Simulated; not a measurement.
# Rb2CoF4: which magnetic order is lowest

Aim: find out whether Rb2CoF4 carries moments, and which collinear order costs least.

Calculated with an electronic-structure code; LDA with U = 3.5 eV on Co d; plane-wave spin-polarised DFT, collinear, default PAW files, self-consistent single point.

### 1. The structure

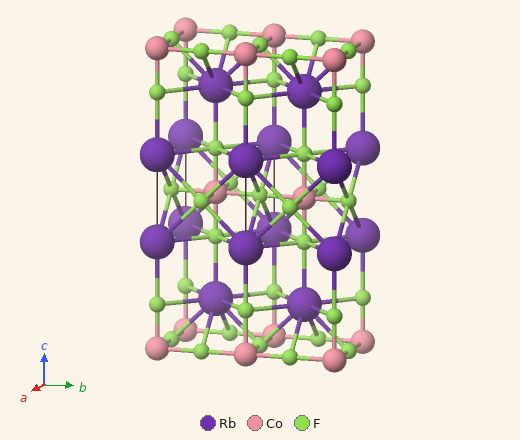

Start, viewed slightly off an axis; rubidium purple, cobalt pink, fluorine green. 1×2×1 cells are drawn. This picture shows the conventional cell, with its axes. Some periodic images of atoms are drawn too.

### 2. Run 1 (ferro +)

The density is converged from the given moments; the state reached depends on that start.

All moments start parallel, the simplest order.

File input.yaml:

```yaml
crystal:
  lattice:
    - [-2.101867, 2.101867, 6.938967]
    - [2.101867, -2.101867, 6.938967]
    - [2.101867, 2.101867, -6.938967]
  atoms:
    - { symbol: Rb, position: [0.645246, 0.645246, 0.0] }
    - { symbol: Rb, position: [0.354754, 0.354754, 0.0] }
    - { symbol: Co, position: [0.0, 0.0, 0.0], spin: 3.0 }
    - { symbol: F, position: [0.0, 0.5, 0.5] }
    - { symbol: F, position: [0.5, 0.0, 0.5] }
    - { symbol: F, position: [0.85329, 0.85329, 0.0] }
    - { symbol: F, position: [0.14671, 0.14671, 0.0] }
magnetization:
  spin_polarized: true
kpoints:
  mp_grid: { grid: [10, 10, 10] }
hamiltonian:
  xc: lda
  hubbard:
    sites: [{ species: Co, l: d, u_eff: 3.5 }]
    projectors: ortho-atomic
scf:
  occupations: { method: fermi_dirac, width: 0.1 }
checkpoint:
  write: ground.run
  compress: false
  write_wavefunctions: false
  write_every: 100000
```

The run is started by

```sh
$ dft run input.yaml --threads 4 --pin off --max-ram 8192MiB --backend cpu --events-out ev --progress --plain --runs-dir out
```

Numbers of over 12 decimals in the logs are rounded to 6 here.

The program printed:

```text
basis.fft_grid_basis auto: the FFT boxes are laid along the combinations [[1, 0, 1], [0, 1, 1], [0, 0, 1]] of the cell's own vectors, 4.204, 4.204 and 7.549 Å long. The dense box has 30×30×54 points. Along the cell's own vectors, as sized, it would have 54×54×54, 3.24 times as many. Of the 16 symmetry operations that the crystal satisfies within crystal.symmetry.tolerance (time reversal apart; of a slab, those that k [...]
Engine: dft, aarch64-unknown-linux-gnu
Pseudopotentials: kind: paw
Pseudopotential: Rb, paw, valence charge 9, recommended cutoff 420 eV (normal), Rb.paw
Pseudopotential: Co, paw, valence charge 17, recommended cutoff 420 eV (normal), Co.paw
Pseudopotential: F, paw, valence charge 7, recommended cutoff 420 eV (normal), F.paw
Functional definition: SPW92
  exchange = slater_x
  correlation = pw_c
Crystal: 7 atoms, lattice volume = 122.621 Å³
Basis set: ecut = 420 eV, 2347 PW (Γ), FFT grids on a1+a3, a2+a3, a3
Bands: 40, of which v1, the nominal top of the filled ones, is band 32 counted from 1 (31 counted from 0)
Symmetry: 16 space group operations
Space group: I4/mmm (ITA 139), of the structure as read, at distance tolerance 5.0e-5 Å
Magnetic group: BNS 139.531 (UNI 1191), of the structure as read, at distance tolerance 5.0e-5 Å
k-points: 102 of 1000
Non-local potential: Rb, projectors of the file, l = 0: 3, l = 1: 2, l = 2: 2
Non-local potential: Co, projectors of the file, l = 0: 3, l = 1: 2, l = 2: 3, l = 3: 1
Non-local potential: F, projectors of the file, l = 0: 2, l = 1: 2, l = 2: 1
PAW form: soft (Blöchl's): semilocal exchange-correlation on the pseudo side does not see the compensation charge
PAW frozen core: Rb, regenerated for the run's functional, and the local potential with it (the file was generated under x = pbe(κ = 0.804, μ = 0.219515), c = pbe(β = 0.066725))
PAW frozen core: Co, regenerated for the run's functional, and the local potential with it (the file was generated under x = pbe(κ = 0.804, μ = 0.219515), c = pbe(β = 0.066725))
PAW frozen core: F, regenerated for the run's functional, and the local potential with it (the file was generated under x = pbe(κ = 0.804, μ = 0.219515), c = pbe(β = 0.066725))
PAW one-centre angular grid: Rb, 110 points (default); XC on 64 Gauss nodes
PAW one-centre angular grid: Co, 590 points (default); XC on 64 Gauss nodes
PAW one-centre angular grid: F, 110 points (default); XC on 64 Gauss nodes
Initial density: superposition of atomic densities (chi_scale 0.1, normalization cell, long waves kept (reshape's long-wave potential 0.21 eV rms))
Starting moments: Σ|m| = 3 μB on 1 of 7 sites
Initial wavefunctions: pseudopotential atomic-orbital guess
Functional: x = slater, c = lda
SCF iter   1: F=—  HF=-14606.714600 eV  |F-HF|=—  |Δ(HF+E_count)|=         —  Δρ=3.17e-1 (↑1.37e-1 ↓3.17e-1)  dr2=1.88e2  dr2_m=1.43e1  M=0.737 μB ∫|m|=0.761 μB  β_m=0.30  ethr=3.10e-3  ⟨swp⟩=8.0  Hψ=36663  notcnv=0  defer=10
preconditioner: auto → Kerker (q_TF=auto, 2.442 Å⁻¹)  [metal: Δε(μ)=0.002 eV  Ē_g=13.063 eV  σ=0.100 eV  W_gap=0.00  n_scr=32 (ndim 8)  ℏωp=23.9 eV  f_vac=0.044  D(μ)=9.93/eV (n_scr^D=120)]
spin=Collinear: Kerker preconditioning applied to the charge; magnetization (m = ρ↑ − ρ↓) channel mixes plain (no charge-response kernel on spin).
SCF iter   2: F=—  HF=-14584.297969 eV  |F-HF|=—  |Δ(HF+E_count)|=    2.24e1  Δρ=9.08e-2 (↑3.80e-2 ↓9.08e-2)  dr2=8.63e0  dr2_m=1.55e0  M=3.035 μB ∫|m|=3.041 μB  β_m=1.00  ethr=3.10e-3  ⟨swp⟩=4.0  Hψ=23111  notcnv=0  defer=477
SCF iter   3: F=—  HF=-14582.482595 eV  |F-HF|=—  |Δ(HF+E_count)|=    1.82e0  Δρ=2.90e-2 (↑2.67e-2 ↓2.90e-2)  dr2=2.87e0  dr2_m=8.91e-3  M=3.000 μB ∫|m|=3.011 μB  β_m=1.00  ethr=3.10e-3  ⟨swp⟩=3.9  Hψ=18786  notcnv=0  defer=179
SCF iter   4: F=—  HF=-14582.541619 eV  |F-HF|=—  |Δ(HF+E_count)|=   5.90e-2  Δρ=1.15e-2 (↑1.15e-2 ↓1.08e-2)  dr2=9.59e-1  dr2_m=6.79e-3  M=3.000 μB ∫|m|=3.011 μB  β_m=0.30  ethr=3.10e-3  ⟨swp⟩=3.0  Hψ=18519  notcnv=0  defer=431
Mixer restart at iter 4: flushing history
spin-set hold released at iteration 4 (site moments contracting): the magnetisation degrees of freedom join the quasi-Newton model from the next iteration; the mixer history was flushed
SCF iter   5: F=—  HF=-14582.641054 eV  |F-HF|=—  |Δ(HF+E_count)|=   9.94e-2  Δρ=1.15e-2 (↑7.03e-3 ↓1.15e-2)  dr2=6.52e-1  dr2_m=2.10e-2  M=3.000 μB ∫|m|=3.018 μB  β_m=0.64  ethr=1.52e-3  ⟨swp⟩=2.0  Hψ=10679  notcnv=0  defer=439
SCF iter   6: F=—  HF=-14582.862867 eV  |F-HF|=—  |Δ(HF+E_count)|=   2.22e-1  Δρ=5.59e-3 (↑4.18e-3 ↓5.59e-3)  dr2=3.21e-1  dr2_m=4.90e-3  M=3.000 μB ∫|m|=3.020 μB  β_m=0.82  ethr=1.04e-3  ⟨swp⟩=3.3  Hψ=12302  notcnv=0  defer=453
SCF iter   7: F=—  HF=-14582.787386 eV  |F-HF|=—  |Δ(HF+E_count)|=   7.55e-2  Δρ=2.83e-3 (↑2.30e-3 ↓2.83e-3)  dr2=9.23e-2  dr2_m=8.62e-4  M=3.000 μB ∫|m|=3.019 μB  β_m=0.91  ethr=5.09e-4  ⟨swp⟩=3.3  Hψ=15515  notcnv=0  defer=467
SCF iter   8: F=—  HF=-14582.776226 eV  |F-HF|=—  |Δ(HF+E_count)|=   1.12e-2  Δρ=3.77e-3 (↑2.65e-3 ↓3.77e-3)  dr2=5.38e-2  dr2_m=5.85e-4  M=3.000 μB ∫|m|=3.017 μB  β_m=0.85  ethr=1.47e-4  ⟨swp⟩=2.2  Hψ=12128  notcnv=0  defer=461
SCF iter   9: F=—  HF=-14582.761243 eV  |F-HF|=—  |Δ(HF+E_count)|=   1.50e-2  Δρ=1.29e-3 (↑1.26e-3 ↓1.29e-3)  dr2=1.46e-2  dr2_m=5.26e-5  M=3.000 μB ∫|m|=3.018 μB  β_m=0.86  ethr=8.55e-5  ⟨swp⟩=2.2  Hψ=15556  notcnv=0  defer=479
[...]
SCF 1 converged in 18 iterations: F = -14582.756978 eV  dr2 = 2.80e-8
  greatest PAW one-centre occupation: 1.005 electrons in one spin orbital (limit 2), on the Co atom at site 2 (counted from 0), in its partial waves of l = 1
Symmetry: 4 space group operations
k-points: 282 of 1000
Initial density: read from a saved state, or passed on in memory by an earlier SCF of this step, an earlier step, the calling program or the single point that the run made first
Starting moments: Σ|m| = 3 μB on 1 of 7 sites; this step starts from the density that it was given
[...]
preconditioner: auto → Resta (q_TF=auto, 2.442 Å⁻¹)  ε∞=3.6  [insulator: Δε(μ)=2.686 eV  Ē_g=15.332 eV  σ=0.100 eV  W_gap=1.00  n_scr=32 (ndim 8)  ℏωp=24.9 eV  f_vac=0.121  D(μ)=0.00/eV (n_scr^D=0)  ε∞_Penn≈3.6]
spin=Collinear: Resta preconditioning applied to the charge; magnetization (m = ρ↑ − ρ↓) channel mixes plain (no charge-response kernel on spin).
[...]
SCF 2 converged in 8 iterations: F = -14583.376786 eV  dr2 = 1.49e-9
[...]
SCF iter   1: F=—  HF=-14583.376786 eV  |F-HF|=—  |Δ(HF+E_count)|=         —  Δρ=1.51e-6 (↑1.51e-6 ↓1.23e-6)  dr2=5.24e-9  dr2_m=8.14e-11  M=3.000 μB ∫|m|=3.024 μB  β_m=0.30  ethr=2.62e-7  ⟨swp⟩=3.2  Hψ=159930  notcnv=0
eigensolver tolerance schedule: the retry pair's looser diagonalisation over-reported the residual by 31508.52 of it (diagonalisation noise at an unbounded share of the residual, at the tolerance the schedule requests for it); recorded, not acted on — ethr = c·dr2/N_el stays at c = 1.0e-1
preconditioner: auto → Resta (q_TF=auto, 2.442 Å⁻¹)  ε∞=3.6  [insulator: Δε(μ)=2.644 eV  Ē_g=15.322 eV  σ=0.100 eV  W_gap=1.00  n_scr=32 (ndim 8)  ℏωp=24.9 eV  f_vac=0.120  D(μ)=0.00/eV (n_scr^D=0)  ε∞_Penn≈3.6]
spin=Collinear: Resta preconditioning applied to the charge; magnetization (m = ρ↑ − ρ↓) channel mixes plain (no charge-response kernel on spin).
SCF iter   2: F=—  HF=-14583.376786 eV  |F-HF|=—  |Δ(HF+E_count)|=   7.60e-8  Δρ=4.65e-7 (↑3.44e-7 ↓4.65e-7)  dr2=5.85e-10  dr2_m=3.42e-11  M=3.000 μB ∫|m|=3.024 μB  β_m=0.28  ethr=8.31e-12  ⟨swp⟩=8.8  Hψ=101773  notcnv=0
SCF iter   3: F=-14583.376786 eV  HF=-14583.376786 eV  |F-HF|=1.60e-10  |Δ(HF+E_count)|=  8.00e-11  Δρ=3.01e-7 (↑2.39e-7 ↓3.01e-7)  dr2=2.41e-10  dr2_m=2.01e-11  M=3.000 μB ∫|m|=3.024 μB  ethr=1.00e-12  ⟨swp⟩=1.0  Hψ=51714  notcnv=0
SCF 3 converged in 3 iterations: F = -14583.376786 eV  dr2 = 2.41e-10
Initial wavefunctions: those read from a saved state, or passed on in memory by an earlier step or the calling program
iter 1 solved again at ethr=1.00e-12 eV; its pass at ethr=1.59e-6 eV (dr2=2.42e-10 eV) is discarded
SCF iter   1: F=—  HF=-14583.376786 eV  |F-HF|=—  |Δ(HF+E_count)|=         —  Δρ=3.01e-7 (↑2.39e-7 ↓3.01e-7)  dr2=2.41e-10  dr2_m=2.01e-11  M=3.000 μB ∫|m|=3.024 μB  ethr=1.00e-12  ⟨swp⟩=1.0  Hψ=107922  notcnv=0
spin=Collinear: Resta preconditioning applied to the charge; magnetization (m = ρ↑ − ρ↓) channel mixes plain (no charge-response kernel on spin).
SCF iter   2: F=—  HF=-14583.376786 eV  |F-HF|=—  |Δ(HF+E_count)|=   1.86e-7  Δρ=1.46e-5 (↑6.12e-6 ↓1.46e-5)  dr2=1.51e-7  dr2_m=5.04e-8  M=3.000 μB ∫|m|=3.024 μB  ethr=1.59e-6  ⟨swp⟩=1.0  Hψ=73493  notcnv=0
SCF iter   3: F=-14583.376786 eV  HF=-14583.376786 eV  |F-HF|=8.73e-10  |Δ(HF+E_count)|=   1.81e-7  Δρ=8.77e-7 (↑6.67e-7 ↓8.77e-7)  dr2=1.10e-9  dr2_m=9.37e-11  M=3.000 μB ∫|m|=3.024 μB  ethr=1.59e-10  ⟨swp⟩=1.0  Hψ=47568  notcnv=0
an SCF along what the orbitals of the run's state read of its open shells (or to have them read: on a GPU, or by another smearing), with 12 of the crystal's symmetry operations given up (282 k-points in place of 102), reached no lower state that the run goes on to. This is no proof of a minimum
Symmetry: 2 space group operations
k-points: 504 of 1000
iter 1 solved again at ethr=1.00e-12 eV; its pass at ethr=1.59e-6 eV (dr2=2.42e-10 eV) is discarded
SCF iter   1: F=—  HF=-14583.376786 eV  |F-HF|=—  |Δ(HF+E_count)|=         —  Δρ=3.01e-7 (↑2.39e-7 ↓3.01e-7)  dr2=2.41e-10  dr2_m=2.01e-11  M=3.000 μB ∫|m|=3.024 μB  ethr=1.00e-12  ⟨swp⟩=1.0  Hψ=193100  notcnv=0
spin=Collinear: Resta preconditioning applied to the charge; magnetization (m = ρ↑ − ρ↓) channel mixes plain (no charge-response kernel on spin).
SCF iter   2: F=-14583.376786 eV  HF=-14583.376786 eV  |F-HF|=3.78e-10  |Δ(HF+E_count)|=  3.64e-11  Δρ=3.91e-7 (↑2.77e-7 ↓3.91e-7)  dr2=4.20e-10  dr2_m=5.82e-12  M=3.000 μB ∫|m|=3.024 μB  ethr=1.00e-12  ⟨swp⟩=1.0  Hψ=149880  notcnv=0
SCF 4 converged in 2 iterations: F = -14583.376786 eV  dr2 = 4.20e-10
SCF converged after 3 iterations
Stability not told: the SCF's own minimisation came to no verdict on its close; the lowest value that the minimisation read is 2.0e-2 (residual 1.3e-4): no lower mode is shown, and none is ruled out
Magnetization: 3.0000 μB (33.0000 up, 30.0000 down)
Absolute magnetization: 3.0227 μB (∫|ρ↑−ρ↓|, with the PAW one-centre terms)
Spin contamination: 0.0033 ħ² per cell (⟨S²⟩ above its minimum at these occupations)
Per-site moments (μB) at R_I (Å): [(0.000246676, 1.190979), (0.000246676, 1.190979), (2.593238, 0.839863), (0.057917, 0.8670201375), (0.057917, 0.8670201375), (0.040512, 0.839863), (0.040512, 0.839863)]
Free energy (F): -14583.376786 eV
Harris-Foulkes:  -14583.376786 eV  (|F-HF|=1.60e-10)
Internal energy: -14583.376785 eV  (E = F + TS)
E sigma→0 (E₀):  -14583.376785 eV
Entropy (-TS):   -0.000001 eV (-0.000 meV/atom)
Fermi energy:    5.447912 eV
--- Per-component energies (eV) ---
  E_band       = -728.525109
  E_kinetic    = 1644.078917
  E_local      = -9031.237169  (includes V_loc(G=0)·N_el)
  E_nonlocal   = 1128.354621
  E_hartree    = 3627.050463
  E_xc         = -722.838567
  E_vxc        = -874.862869  (∫ρ·V_xc dr)
  E_hubbard    = 0.447241  (on-site DFT+U / exact-exchange correction)
  E_vhub       = -11.796137  (the Hubbard potential's part of the band-sum identity)
  E_paw        = -7251.011190  (= ΣΔE_a)
  E_vpaw       = -837.172017  (= ΣTr[D̂ρ^β])
  E_aug_tail   = 0.008007  (compensation charges beyond the density's cutoff)
  E_ewald      = -3979.642883
  E_core_change = 1.413776  (= ΣΔE_core)
  E_smearing   = -0.000001  (= −TS)
  E_closure    = -0.000000  (closes the sum)
  Σ components = -14583.376786   (vs F -14583.376786, Δ=0.00e0)
--- Band table (eV; the first three rows and the last of 564) ---
  k-point 0 ↑: bands = [... 28 lower, 1.8513, 1.8837, 2.1605, 2.4668, 2.5027, 7.6742, 10.7181, 11.0541, ... 4 higher]
  k-point 1 ↑: bands = [... 28 lower, 1.7662, 1.9714, 2.1689, 2.4292, 2.7126, 8.0145, 10.8000, 11.1122, ... 4 higher]
  k-point 2 ↑: bands = [... 28 lower, 1.9679, 2.2344, 2.3980, 2.5004, 3.0639, 8.8690, 10.9341, 11.1332, ... 4 higher]
  k-point 281 ↓: bands = [... 28 lower, 3.2531, 3.7038, 6.7880, 7.2426, 7.3333, 8.9627, 9.5040, 10.3433, ... 4 higher]
Occupation matrices written to <dir>
```

Wall time 9.1 min (4 threads of Arm Neoverse V1, shared host); peak memory 6.5 GiB.

Site moment by atom:

| atom | site moment (μB) |
| --- | --- |
| Rb1 | 0.00 |
| Rb2 | 0.00 |
| Co3 | 2.59 |
| F4 | 0.06 |
| F5 | 0.06 |
| F6 | 0.04 |
| F7 | 0.04 |

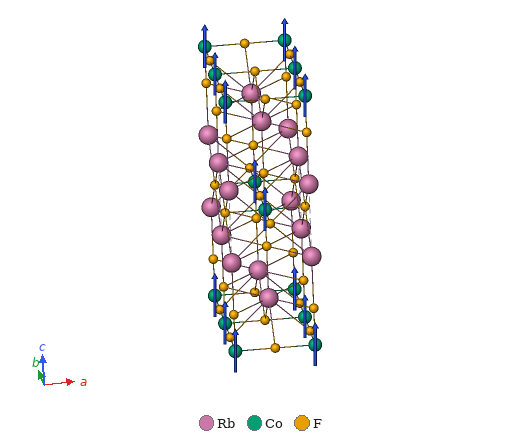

Site moment as arrows, the longest 2.59 μB. Up and down stand for the sign. Arrows give size and sign along the axis of quantisation, drawn up and down the page. 1×2×1 conventional cells are drawn. Some periodic images of atoms are drawn too.

The run ends ferromagnetic, with moments up to 2.59 μB.

### 3. Start 2: antiferro q=(0,0,1/2) +−

Wavevectors q are in fractions of the reciprocal vectors of the first cell as typed.

Opposed moments come next; the k mesh has the same density, so that energies compare.

The shells start from the occupation matrices of the lowest run so far, in the hope that the orders share one orbital state.

The cell is doubled to 14 atoms to hold this order.

File input.yaml:

```yaml
crystal:
  lattice:
    - [-2.101867, 2.101867, 6.938967]
    - [2.101867, -2.101867, 6.938967]
    - [4.203734, 4.203734, -13.877934]
  atoms:
    - { symbol: Rb, position: [0.645246, 0.645246, 0.0] }
    - { symbol: Rb, position: [0.645246, 0.645246, 0.5] }
    - { symbol: Rb, position: [0.354754, 0.354754, 0.0] }
    - { symbol: Rb, position: [0.354754, 0.354754, 0.5] }
    - { symbol: Co, position: [0.0, 0.0, 0.0], spin: 3.0 }
    - { symbol: Co, position: [0.0, 0.0, 0.5], spin: -3.0 }
    - { symbol: F, position: [0.0, 0.5, 0.25] }
    - { symbol: F, position: [0.0, 0.5, 0.75] }
    - { symbol: F, position: [0.5, 0.0, 0.25] }
    - { symbol: F, position: [0.5, 0.0, 0.75] }
    - { symbol: F, position: [0.85329, 0.85329, 0.0] }
    - { symbol: F, position: [0.85329, 0.85329, 0.5] }
    - { symbol: F, position: [0.14671, 0.14671, 0.0] }
    - { symbol: F, position: [0.14671, 0.14671, 0.5] }
magnetization:
  spin_polarized: true
kpoints:
  mp_grid: { grid: [10, 10, 5] }
hamiltonian:
  xc: lda
  hubbard:
    occupation_matrices:
      a2_more:
        matrix:
          - [0.9969, 0.0, 0.0, 0.0, 0.0]
          - [0.0, 0.998, 0.0, 0.0, 0.0]
          - [0.0, 0.0, 0.998, 0.0, 0.0]
          - [0.0, 0.0, 0.0, 0.9974, 0.0]
          - [0.0, 0.0, 0.0, 0.0, 0.998]
      a2_less:
        matrix:
          - [0.166, 0.0458, -0.0458, 0.0, 0.1682]
          - [0.0458, 0.5726, 0.4044, 0.092, 0.2197]
          - [-0.0458, 0.4044, 0.5726, 0.092, -0.2197]
          - [0.0, 0.092, 0.092, 0.1137, 0.0]
          - [0.1682, 0.2197, -0.2197, 0.0, 0.8349]
    sites:
      - { site: 4, l: d, u_eff: 3.5, starting_ns: [{ spin: up, occupation_matrix: a2_more }, { spin: down, occupation_matrix: a2_less }] }
      - { site: 5, l: d, u_eff: 3.5, starting_ns: [{ spin: up, occupation_matrix: a2_less }, { spin: down, occupation_matrix: a2_more }] }
    projectors: ortho-atomic
scf:
  occupations: { method: fermi_dirac, width: 0.1 }
  lower_state_search: "off"
checkpoint:
  write: ground.run
  compress: false
  write_wavefunctions: false
  write_every: 100000
```

The program printed:

```text
Warning: crystal.symmetry: narrowed to the stabiliser of the occupation matrices — unitary ops 8 → 4, anti-unitary 8 → 4; lowered by the specified shells (site 4, l: d), (site 5, l: d); largest admitted image defect 8.9e-16, smallest excluded 4.4e-1 — at a splitting's scale: the group the occupation matrices' own texture admits
[...]
Crystal: 14 atoms, lattice volume = 245.242 Å³
Basis set: ecut = 420 eV, 4761 PW (Γ), FFT grids on a1+a2+a3, a2, −a1+a2
Bands: 80, of which v1, the nominal top of the filled ones, is band 63 counted from 1 (62 counted from 0)
Symmetry: 4 space group operations
k-points: 156 of 500
[...]
Starting moments: Σ|m| = 6 μB on 2 of 14 sites
[...]
SCF iter   1: F=—  HF=-29211.138244 eV  |F-HF|=—  |Δ(HF+E_count)|=         —  Δρ=2.41e-1 (↑2.41e-1 ↓2.41e-1)  dr2=3.67e2  dr2_m=2.77e1  M=0.000 μB ∫|m|=0.822 μB  β_m=0.30  ethr=3.10e-3  ⟨swp⟩=6.0  Hψ=49085  notcnv=0  defer=1020
[...]
SCF iter  24: F=-29166.843056 eV  HF=-29166.843056 eV  |F-HF|=3.14e-8  |Δ(HF+E_count)|=   2.38e-7  Δρ=2.95e-6 (↑2.95e-6 ↓2.95e-6)  dr2=1.30e-8  dr2_m=9.40e-9  M=0.000 μB ∫|m|=5.818 μB  ethr=7.94e-11  ⟨swp⟩=3.0  Hψ=32760  notcnv=0
SCF 1 converged in 24 iterations: F = -29166.843056 eV  dr2 = 1.30e-8
[...]
SCF converged after 24 iterations
Magnetization: 0.0000 μB (63.0000 up, 63.0000 down)
Absolute magnetization: 5.8155 μB (∫|ρ↑−ρ↓|, with the PAW one-centre terms)
[...]
Per-site moments (μB) at R_I (Å): [(0.000519558, 1.190979), (-0.000519558, 1.190979), (0.000519558, 1.190979), (-0.000519558, 1.190979), (2.567113, 0.839863), (-2.567113, 0.839863), (-2.6644847290717676e-18, 0.8670201375), (1.5292583413905997e-17, 0.867020), (-7.0761325786594e-18, 0.8670201375), (9.940260207635343e-18, 0.867020), (0.037749, 0.839863), (-0.037749, 0.839863), (0.037749, 0.839863), (-0.037749, 0.839863)]
Free energy (F): -29166.843056 eV
[...]
Internal energy: -29166.843054 eV  (E = F + TS)
E sigma→0 (E₀):  -29166.843055 eV
Entropy (-TS):   -0.000002 eV (-0.000 meV/atom)
Fermi energy:    5.464021 eV
[...]
--- Specified on-site occupations, and those of the state reported ---
  electrons in the specified blocks: 14.4962 specified, 14.5315 found
  site 5 (l=d) ↑: largest change of an orbital's occupation 0.0369; electrons 2.2598 specified, 2.2784 found; spectral distance 0.0148
  site 4 (l=d) ↓: largest change of an orbital's occupation 0.0369; electrons 2.2598 specified, 2.2784 found; spectral distance 0.0148
[...]
Occupation matrices written to <dir>
```

It took 1.9 min on 4 threads; peak memory 3.9 GiB.

Site moment by atom:

| atom | site moment (μB) |
| --- | --- |
| Rb1 | 0.00 |
| Rb2 | 0.00 |
| Rb3 | 0.00 |
| Rb4 | 0.00 |
| Co5 | 2.57 |
| Co6 | -2.57 |
| F7 | 0.00 |
| F8 | 0.00 |
| F9 | 0.00 |
| F10 | 0.00 |
| F11 | 0.04 |
| F12 | -0.04 |
| F13 | 0.04 |
| F14 | -0.04 |

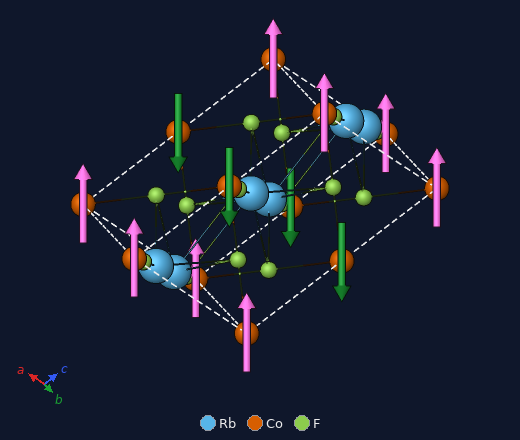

Site moment as arrows, the longest 2.57 μB. Up and down stand for the sign. Arrows give size and sign along the axis of quantisation, drawn up and down the page. The two directions have two colours. Some periodic images of atoms are drawn too.

The run ends antiferromagnetic, with moments up to 2.57 μB, 6.39 meV an atom below the first run in free energy.

(Part 1 of 2 ends here.)

[Logs and program files are shortened in this print: banners, set-up blocks, solver, clock and traceback lines can be left out without a mark of their own.]

[Logs are printed without paths, hosts, clocks, repeated set-up lines and the standing remarks that a program may print on its own settings, such as how far it seeks lower states.]

[Hosts, paths, dates, database ids (printed as entryN), source tags and the programs' standing remarks are cut or masked in the printed files.]

[Where a cell is said to come from a database of computed structures, the database is the Materials Project.]
